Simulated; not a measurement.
**H_i (bond centre, by O) (−1) in a 32-atom cell of MgO (Fm-3m)**

Wanted: the geometry of H_i (bond centre, by O) at charge −1 in MgO (Fm-3m), and the states that it brings. We take a cell of 32 host atoms with 1 H put in.

Program: an electronic-structure code. Level of theory: plane-wave PAW DFT, LDA; relaxation and single points of a defect supercell at fixed charge in a uniform background. Results are calculated unless marked as measured.

## (1) The starting structure

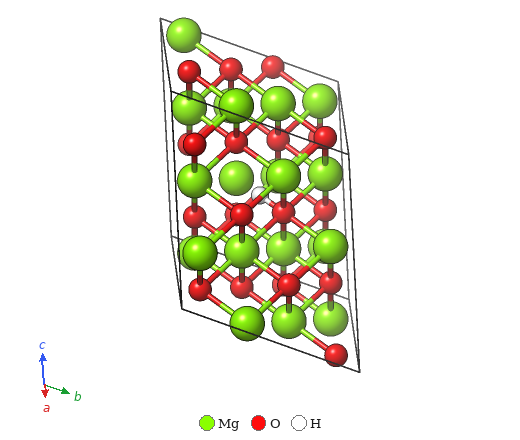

The starting structure, seen slightly off an axis (magnesium green, oxygen red, hydrogen white). Some periodic images of atoms are drawn too.

The cell holds 33 atoms: 16 Mg, 16 O and 1 H. Cell: a = 7.206 Å, b = 7.206 Å, c = 7.206 Å, α = 109.5°, β = 109.5°, γ = 109.5°. It derives from MgO (space group Fm-3m). Nearest the centre at fractional (0.375, 0.375, 0.500): H33 at 0.00 Å, Mg6 at 1.04 Å, O27 at 1.04 Å, Mg10 at 2.33 Å, O21 at 2.33 Å, O23 at 2.33 Å, O18 at 2.33 Å, Mg7 at 2.33 Å. The cell carries charge −1.

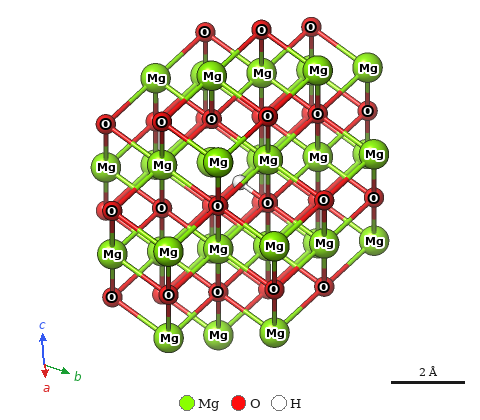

The atoms within 5 Å of the centre.

Known beforehand: the electronic dielectric constant, 3.24, and the static one, 10.37, from a response run on this crystal (DFPT, PBEsol) at that run's own cell.

The cell's shortest repeat is 7.2 Å.

## (2) Geometry, LDA

Random displacements of about 0.05 Å break the site symmetry at the start, so that the relaxation can reach a distorted minimum if there is one. Forces are taken at the zone centre alone. The cell holds 1 electron more than the neutral one, with a uniform background that keeps it neutral on the whole.

The input, qm1.relax/input.yaml:

```yaml
crystal:
  lattice:
    - [-4.16059309, 4.16059309, 4.16059309]
    - [4.16059309, -4.16059309, 4.16059309]
    - [4.16059309, 4.16059309, -4.16059309]
  atoms:
    - { symbol: Mg, position: [0.0, 0.0, 0.0] }
    - { symbol: Mg, position: [0.0, 0.25, 0.75] }
    - { symbol: Mg, position: [0.0, 0.5, 0.5] }
    - { symbol: Mg, position: [0.0, 0.75, 0.25] }
    - { symbol: Mg, position: [0.25, 0.0, 0.75] }
    - { symbol: Mg, position: [0.25, 0.25, 0.5] }
    - { symbol: Mg, position: [0.25, 0.5, 0.25] }
    - { symbol: Mg, position: [0.25, 0.75, 0.0] }
    - { symbol: Mg, position: [0.5, 0.0, 0.5] }
    - { symbol: Mg, position: [0.5, 0.25, 0.25] }
    - { symbol: Mg, position: [0.5, 0.5, 0.0] }
    - { symbol: Mg, position: [0.5, 0.75, 0.75] }
    - { symbol: Mg, position: [0.75, 0.0, 0.25] }
    - { symbol: Mg, position: [0.75, 0.25, 0.0] }
    - { symbol: Mg, position: [0.75, 0.5, 0.75] }
    - { symbol: Mg, position: [0.75, 0.75, 0.5] }
    - { symbol: O, position: [0.0, 0.0, 0.5] }
    - { symbol: O, position: [0.0, 0.25, 0.25] }
    - { symbol: O, position: [0.0, 0.5, 0.0] }
    - { symbol: O, position: [0.0, 0.75, 0.75] }
    - { symbol: O, position: [0.25, 0.0, 0.25] }
    - { symbol: O, position: [0.25, 0.25, 0.0] }
    - { symbol: O, position: [0.25, 0.5, 0.75] }
    - { symbol: O, position: [0.25, 0.75, 0.5] }
    - { symbol: O, position: [0.5, 0.0, 0.0] }
    - { symbol: O, position: [0.5, 0.25, 0.75] }
    - { symbol: O, position: [0.5, 0.5, 0.5] }
    - { symbol: O, position: [0.5, 0.75, 0.25] }
    - { symbol: O, position: [0.75, 0.0, 0.75] }
    - { symbol: O, position: [0.75, 0.25, 0.5] }
    - { symbol: O, position: [0.75, 0.5, 0.25] }
    - { symbol: O, position: [0.75, 0.75, 0.0] }
  supercell: [1, 1, 1]
  defects: [{ interstitial: { symbol: H, position: [0.375, 0.375, 0.5] } }]
total_charge: -1
basis:
  ecutwfc: 420
  xc_grid: 2
hamiltonian:
  xc: lda
  pseudopotentials: { kind: paw, paw: { folder: soft_1 }, xc_functional: pbe }
kpoints:
  mp_grid: { grid: [1, 1, 1] }
scf:
  occupations: { method: fixed }
  max_iter: 100
output:
  forces: true
  charged_corrections: { epsilon: 3.24, static_epsilon: 10.37 }
relax:
  f_tol: 0.01
  max_steps: 80
  random_displacement: { amplitude: 0.05, seed: 5930 }
checkpoint:
  write: "../qm1.relax.run"
  compress: false
  write_wavefunctions: true
  write_every: 100000
```

Started as:

```
dft run input.yaml --threads 8 --pin off --max-ram 15073MiB --backend cpu --events-out ev --progress --plain --runs-dir out
```

Numbers of over 12 decimals in the logs are rounded to 6 here.

What it wrote:

```text
[... repeated set-up lines and file paths are left out, and long positions are rounded to six places ...]
Engine: dft, x86_64-unknown-linux-gnu
Pseudopotentials: kind: paw
Pseudopotential: Mg, paw, valence charge 10, recommended cutoff 420 eV (normal), soft_1/Mg.paw
Pseudopotential: O, paw, valence charge 6, recommended cutoff 420 eV (normal), soft_1/O.paw
Pseudopotential: H, paw, valence charge 1, recommended cutoff 420 eV (normal), soft_1/H.paw
Functional definition: SPW92
  exchange = slater_x
  correlation = pw_c
Crystal: 33 atoms, lattice volume = 288.088 Å³
Basis set: ecut = 420 eV, 5481 PW (Γ), exchange–correlation on 100×100×100 points (8 copies of the dense FFT grid, shifted against one another)
Bands: 162, of which v1, the nominal top of the filled ones, is band 129 counted from 1 (128 counted from 0)
Symmetry: 1 space group operations
k-points: 1
Non-local potential: Mg, projectors of the file, l = 0: 3, l = 1: 2, l = 2: 1
Non-local potential: O, projectors of the file, l = 0: 2, l = 1: 2, l = 2: 1
Non-local potential: H, projectors of the file, l = 0: 2, l = 1: 1
PAW form: soft (Blöchl's): semilocal exchange-correlation on the pseudo side does not see the compensation charge
PAW frozen core: Mg, regenerated for the run's functional, and the local potential with it (the file was generated under x = pbe(κ = 0.804, μ = 0.219515), c = pbe(β = 0.066725))
PAW frozen core: O, regenerated for the run's functional, and the local potential with it (the file was generated under x = pbe(κ = 0.804, μ = 0.219515), c = pbe(β = 0.066725))
PAW one-centre angular grid: Mg, 110 points (default); XC on 64 Gauss nodes
PAW one-centre angular grid: O, 110 points (default); XC on 64 Gauss nodes
PAW one-centre angular grid: H, 110 points (default); XC on 64 Gauss nodes
Initial density: superposition of atomic densities (chi_scale 0.1, normalization cell, long waves kept (reshape's long-wave potential 0.04 eV rms))
Initial wavefunctions: pseudopotential atomic-orbital guess
Functional: x = slater, c = lda
SCF iter   1: F=—  HF=-39354.661378 eV  |F-HF|=—  |Δ(HF+E_count)|=         —  Δρ=6.22e-2  dr2=6.13e0  ethr=3.10e-3  ⟨swp⟩=5.0  Hψ=486  notcnv=0  defer=33
preconditioner: auto → Resta (q_TF=auto, 2.679 Å⁻¹)  ε∞=3.3  [insulator: Δε(μ)=2.546 eV  Ē_g=16.437 eV  n_scr=86 (ndim 8)  ℏωp=24.9 eV  f_vac=0.000  ε∞_Penn≈3.3]
SCF iter   2: F=—  HF=-39354.021862 eV  |F-HF|=—  |Δ(HF+E_count)|=   6.40e-1  Δρ=3.06e-2  dr2=1.68e0  ethr=2.38e-3  ⟨swp⟩=6.0  Hψ=283  notcnv=0  defer=30
SCF iter   3: F=—  HF=-39354.200436 eV  |F-HF|=—  |Δ(HF+E_count)|=   1.79e-1  Δρ=1.22e-2  dr2=3.09e-1  ethr=6.50e-4  ⟨swp⟩=4.0  Hψ=420  notcnv=0  defer=30
SCF iter   4: F=—  HF=-39354.146857 eV  |F-HF|=—  |Δ(HF+E_count)|=   5.36e-2  Δρ=2.92e-3  dr2=1.81e-2  ethr=1.20e-4  ⟨swp⟩=4.0  Hψ=255  notcnv=0  defer=31
SCF iter   5: F=—  HF=-39354.145371 eV  |F-HF|=—  |Δ(HF+E_count)|=   1.49e-3  Δρ=1.05e-3  dr2=2.30e-3  ethr=7.00e-6  ⟨swp⟩=4.0  Hψ=203  notcnv=0  defer=31
SCF iter   6: F=—  HF=-39354.145260 eV  |F-HF|=—  |Δ(HF+E_count)|=   1.11e-4  Δρ=3.55e-4  dr2=2.27e-4  ethr=8.90e-7  ⟨swp⟩=2.0  Hψ=229  notcnv=0  defer=31
SCF iter   7: F=—  HF=-39354.145327 eV  |F-HF|=—  |Δ(HF+E_count)|=   6.66e-5  Δρ=6.72e-5  dr2=7.38e-6  ethr=8.80e-8  ⟨swp⟩=2.0  Hψ=194  notcnv=0  defer=31
SCF iter   8: F=-39354.145326 eV  HF=-39354.145328 eV  |F-HF|=1.63e-6  |Δ(HF+E_count)|=   1.43e-6  Δρ=3.39e-5  dr2=2.19e-6  ethr=9.69e-10  ⟨swp⟩=5.0  Hψ=535  notcnv=0
SCF 1 converged in 8 iterations: F = -39354.145326 eV  dr2 = 2.19e-6
  greatest PAW one-centre occupation: 1.003 electrons in one spin orbital (limit 2), on the Mg atom at site 5 (counted from 0), in its partial waves of l = 1
relax step   1: F+E_penalty+E_count = -39354.14532633 eV  Δ(F+E_penalty+E_count) = +0.000e0 eV  max|allowed force component| = 1.829e1 eV/Å  Δτ_max = 0.0000 Å  (8 SCF iters, dr2 threshold 2.50e-6 eV, accepted)
[... the SCF cycles and remarks between the steps are left out from here to the last step ...]
relax step   2: F+E_penalty+E_count = -39356.58391206 eV  Δ(F+E_penalty+E_count) = -2.439e0 eV  max|allowed force component| = 1.088e1 eV/Å  Δτ_max = 0.0863 Å  (5 SCF iters, dr2 threshold 1.00e-4 eV, accepted)
relax step   3: F+E_penalty+E_count = -39358.59208040 eV  Δ(F+E_penalty+E_count) = -2.008e0 eV  max|allowed force component| = 2.614e0 eV/Å  Δτ_max = 0.1526 Å  (6 SCF iters, dr2 threshold 1.00e-4 eV, accepted)
relax step   4: F+E_penalty+E_count = -39358.99274221 eV  Δ(F+E_penalty+E_count) = -4.007e-1 eV  max|allowed force component| = 4.622e-1 eV/Å  Δτ_max = 0.2000 Å  (6 SCF iters, dr2 threshold 1.00e-4 eV, accepted)
relax step   5: F+E_penalty+E_count = -39359.15827277 eV  Δ(F+E_penalty+E_count) = -1.655e-1 eV  max|allowed force component| = 6.172e-1 eV/Å  Δτ_max = 0.2000 Å  (6 SCF iters, dr2 threshold 1.34e-5 eV, accepted)
relax step   6: F+E_penalty+E_count = -39359.23571965 eV  Δ(F+E_penalty+E_count) = -7.745e-2 eV  max|allowed force component| = 7.879e-1 eV/Å  Δτ_max = 0.0588 Å  (6 SCF iters, dr2 threshold 2.38e-5 eV, accepted)
relax step   7: F+E_penalty+E_count = -39359.35871862 eV  Δ(F+E_penalty+E_count) = -1.230e-1 eV  max|allowed force component| = 1.183e0 eV/Å  Δτ_max = 0.0752 Å  (6 SCF iters, dr2 threshold 1.00e-4 eV, accepted)
relax step   8: F+E_penalty+E_count = -39359.95000073 eV  Δ(F+E_penalty+E_count) = -5.913e-1 eV  max|allowed force component| = 1.211e0 eV/Å  Δτ_max = 0.1955 Å  (7 SCF iters, dr2 threshold 1.00e-4 eV, accepted)
relax step   9: F+E_penalty+E_count = -39360.26259678 eV  Δ(F+E_penalty+E_count) = -3.126e-1 eV  max|allowed force component| = 1.227e0 eV/Å  Δτ_max = 0.1951 Å  (6 SCF iters, dr2 threshold 1.00e-4 eV, accepted)
relax step  10: F+E_penalty+E_count = -39360.56870251 eV  Δ(F+E_penalty+E_count) = -3.061e-1 eV  max|allowed force component| = 1.449e0 eV/Å  Δτ_max = 0.2000 Å  (6 SCF iters, dr2 threshold 1.00e-4 eV, accepted)
relax step  11: F+E_penalty+E_count = -39360.89162552 eV  Δ(F+E_penalty+E_count) = -3.229e-1 eV  max|allowed force component| = 7.893e-1 eV/Å  Δτ_max = 0.1955 Å  (6 SCF iters, dr2 threshold 1.00e-4 eV, accepted)
relax step  12: F+E_penalty+E_count = -39361.12467680 eV  Δ(F+E_penalty+E_count) = -2.331e-1 eV  max|allowed force component| = 3.099e-1 eV/Å  Δτ_max = 0.2000 Å  (6 SCF iters, dr2 threshold 1.00e-4 eV, accepted)
relax step  13: F+E_penalty+E_count = -39361.14667804 eV  Δ(F+E_penalty+E_count) = -2.200e-2 eV  max|allowed force component| = 1.883e-2 eV/Å  Δτ_max = 0.0641 Å  (5 SCF iters, dr2 threshold 1.48e-5 eV, accepted)
relax step  14: F+E_penalty+E_count = -39361.14667946 eV  Δ(F+E_penalty+E_count) = -1.421e-6 eV  max|allowed force component| = 1.874e-2 eV/Å  Δτ_max = 0.0000 Å  (4 SCF iters, accepted)
SCF iter   1: F=—  HF=-39361.146802 eV  |F-HF|=—  |Δ(HF+E_count)|=         —  Δρ=2.07e-4  dr2=7.70e-5  ethr=3.78e-7  ⟨swp⟩=4.0  Hψ=285  notcnv=0  defer=30
SCF iter   2: F=—  HF=-39361.146782 eV  |F-HF|=—  |Δ(HF+E_count)|=   2.04e-5  Δρ=1.11e-4  dr2=2.16e-5  ethr=2.98e-8  ⟨swp⟩=2.0  Hψ=173  notcnv=0  defer=30
SCF iter   3: F=—  HF=-39361.146777 eV  |F-HF|=—  |Δ(HF+E_count)|=   4.72e-6  Δρ=4.69e-5  dr2=5.05e-6  ethr=8.37e-9  ⟨swp⟩=2.0  Hψ=200  notcnv=0  defer=30
SCF iter   4: F=-39361.146776 eV  HF=-39361.146776 eV  |F-HF|=2.31e-8  |Δ(HF+E_count)|=   1.26e-6  Δρ=6.01e-6  dr2=7.00e-8  ethr=3.88e-11  ⟨swp⟩=3.0  Hψ=615  notcnv=0
SCF 15 converged in 4 iterations: F = -39361.146776 eV  dr2 = 7.00e-8
relax step  15: F+E_penalty+E_count = -39361.14677609 eV  Δ(F+E_penalty+E_count) = -9.662e-5 eV  max|allowed force component| = 1.123e-3 eV/Å  Δτ_max = 0.0026 Å  (4 SCF iters, accepted)
NSCF: frozen V_eff on 1 k-points
the band table was solved once a step of the walk had ended and its energy, with any forces and stress, was formed, with the checks that follow a solve (740 applications of the Hamiltonian). They found nothing against the state; [...]
SCF converged after 4 iterations
Free energy (F): -39361.146776 eV
Harris-Foulkes:  -39361.146776 eV  (|F-HF|=2.31e-8)
Internal energy: -39361.146776 eV  (E = F + TS)
E sigma→0 (E₀):  -39361.146776 eV
Fermi energy:    10.735700 eV
--- Per-component energies (eV) ---
  E_band       = -4597.602651
  E_kinetic    = 3937.856965
  E_local      = -26684.393765  (includes V_loc(G=0)·N_el)
  E_nonlocal   = 3994.724429
  E_hartree    = 8817.136835
  E_xc         = -1614.316854
  E_vxc        = -2083.162178  (∫ρ·V_xc dr)
  E_paw        = -6899.075057  (= ΣΔE_a)
  E_vpaw       = -1396.911121  (= ΣTr[D̂ρ^β])
  E_aug_tail   = 0.010839  (compensation charges beyond the density's cutoff)
  E_ewald      = -20917.048581
  E_core_change = 3.958414  (= ΣΔE_core)
  E_smearing   = -0.000000  (= −TS)
  E_closure    = 0.000000  (closes the sum)
  E_deformation_potential = -19.072732  (in the stress; not in F)
  Σ components = -39361.146776   (vs F -39361.146776, Δ=0.00e0)
--- Forces (eV/Å), atoms counted from 1 ---
  atom   1  Mg     0.00106024     0.00101245     0.00105156
  atom   2  Mg     0.00007342     0.00035163    -0.00005109
  atom   3  Mg    -0.00035222     0.00007909     0.00017604
  atom   4  Mg     0.00024216    -0.00009445     0.00026275
  atom   5  Mg     0.00033270     0.00003144    -0.00000731
  atom   6  Mg    -0.00108639    -0.00112264     0.00103604
  atom   7  Mg    -0.00109493     0.00105368    -0.00104687
  atom   8  Mg     0.00044443     0.00005590     0.00005786
  atom   9  Mg     0.00004479    -0.00031186     0.00012062
  atom  10  Mg     0.00101912    -0.00107636    -0.00099138
  atom  11  Mg     0.00013161     0.00011511    -0.00039331
  atom  12  Mg    -0.00034857    -0.00020819    -0.00026389
  atom  13  Mg    -0.00010117     0.00026338     0.00024498
  atom  14  Mg     0.00000260     0.00042633     0.00012068
  atom  15  Mg    -0.00017681    -0.00035346    -0.00026635
  atom  16  Mg    -0.00023385    -0.00026108    -0.00019727
  atom  17  O     -0.00009472    -0.00009570    -0.00016585
  atom  18  O     -0.00012487     0.00025348     0.00042475
  atom  19  O      0.00008877    -0.00012861     0.00003172
  atom  20  O     -0.00005000    -0.00004581    -0.00019426
  atom  21  O      0.00016113    -0.00011071     0.00033039
  atom  22  O      0.00034752     0.00032342    -0.00017553
  atom  23  O      0.00020984    -0.00007649     0.00014788
  atom  24  O      0.00006331     0.00006204    -0.00000348
  atom  25  O     -0.00010762     0.00006803     0.00001098
  atom  26  O     -0.00008507     0.00020146     0.00020544
  atom  27  O     -0.00022873    -0.00022468    -0.00057460
  atom  28  O      0.00000948     0.00002135     0.00008773
  atom  29  O     -0.00005150    -0.00005968    -0.00015303
  atom  30  O      0.00012706     0.00009797    -0.00002381
  atom  31  O      0.00004030    -0.00000609     0.00013150
  atom  32  O     -0.00013380    -0.00008168    -0.00010059
  atom  33  H     -0.00009010    -0.00013952     0.00015570
  max |Σ_I F_I| component: 3.81e-5 eV/Å
--- Charged-cell corrections in eV (Makov–Payne, q = -1.000 e, ε = 10.370) ---
  F (periodic)     = -39361.146776  (uncorrected; the corrections below are reported, never added to it)
  E_corr1          = +0.303646  (monopole, q²α_M/2εL)
  F Makov-Payne    = -39360.843130  (F + E_corr1; no measured alignment; for a localised charge, not one spread in a band: unchecked)
  no potential alignment in this run, which stands beside a crystal: run the host's input off dft write-host-input, and read the two finished runs by dft place-levels (neither reads a slab, a wire or a sheet, whose cell leaves a vacuum)
--- Band table (eV) ---
  k-point 0: bands = ["-63.4005", "-63.3957", "-63.3956", "-63.3955", [... 154 left out ...] "20.6458", "20.9736", "20.9736", "21.7159"]
--- Relaxed structure (15 steps of the walk, 15 accepted, 0 SCFs on fresh bases) ---
  F+E_penalty+E_count = -39361.14677609 eV   max|allowed force component| = 1.123e-3 eV/Å
  atoms:
    - { symbol: Mg, position: [0.009256, 0.009051, 0.012862] }
    - { symbol: Mg, position: [0.003276, 0.253790, 0.752791] }
    - { symbol: Mg, position: [-9.54804517403695e-5, 0.504508, 0.508318] }
    - { symbol: Mg, position: [0.003277, 0.748979, 0.257599] }
    - { symbol: Mg, position: [0.253995, 0.003070, 0.752791] }
    - { symbol: Mg, position: [0.253997, 0.253792, 0.502349] }
    - { symbol: Mg, position: [0.253997, 0.498536, 0.257602] }
    - { symbol: Mg, position: [0.253996, 0.748979, 0.006877] }
    - { symbol: Mg, position: [0.504714, -0.000300, 0.508318] }
    - { symbol: Mg, position: [0.498740, 0.253792, 0.257603] }
    - { symbol: Mg, position: [0.504715, 0.504510, 0.003511] }
    - { symbol: Mg, position: [0.508091, 0.758604, 0.762412] }
    - { symbol: Mg, position: [0.749184, 0.003071, 0.257599] }
    - { symbol: Mg, position: [0.749184, 0.253790, 0.006877] }
    - { symbol: Mg, position: [0.758810, 0.507885, 0.762412] }
    - { symbol: Mg, position: [0.758810, 0.758605, 0.511694] }
    - { symbol: O, position: [0.001783, 0.001577, 0.501340] }
    - { symbol: O, position: [-0.030536, 0.253786, 0.257596] }
    - { symbol: O, position: [0.001780, 0.497527, 0.005383] }
    - { symbol: O, position: [0.010263, 0.757839, 0.761648] }
    - { symbol: O, position: [0.253993, -0.030739, 0.257597] }
    - { symbol: O, position: [0.253994, 0.253788, -0.026925] }
    - { symbol: O, position: [0.253996, 0.506003, 0.753552] }
    - { symbol: O, position: [0.253996, 0.749743, 0.509815] }
    - { symbol: O, position: [0.497732, 0.001575, 0.005383] }
    - { symbol: O, position: [0.506208, 0.253790, 0.753552] }
    - { symbol: O, position: [0.538533, 0.538328, 0.542132] }
    - { symbol: O, position: [0.506211, 0.749744, 0.257599] }
    - { symbol: O, position: [0.758045, 0.010057, 0.761648] }
    - { symbol: O, position: [0.749948, 0.253790, 0.509814] }
    - { symbol: O, position: [0.749948, 0.506005, 0.257599] }
    - { symbol: O, position: [0.758045, 0.757840, 0.013866] }
    - { symbol: H, position: [0.254001, 0.253797, 0.257615] }
```

It took 12 s on 8 threads of Intel Xeon at 2.80GHz (Skylake/Cascade Lake), shared host; peak memory 0.51 GiB.

(Continued in part 2 of 2.)

[Logs are printed without paths, hosts, clocks, repeated set-up lines and the standing remarks that a program may print on its own settings, such as how far it seeks lower states.]

[Hosts, paths, dates, database ids (printed as entryN), source tags and the programs' standing remarks are cut or masked in the printed files.]

[A defect's name tells the site on which it was built; relaxed atoms can leave that site.]

[For some hosts the program warned that the k-mesh of the response run may be too coarse for force constants and the static dielectric constant; such warnings are not shown here.]
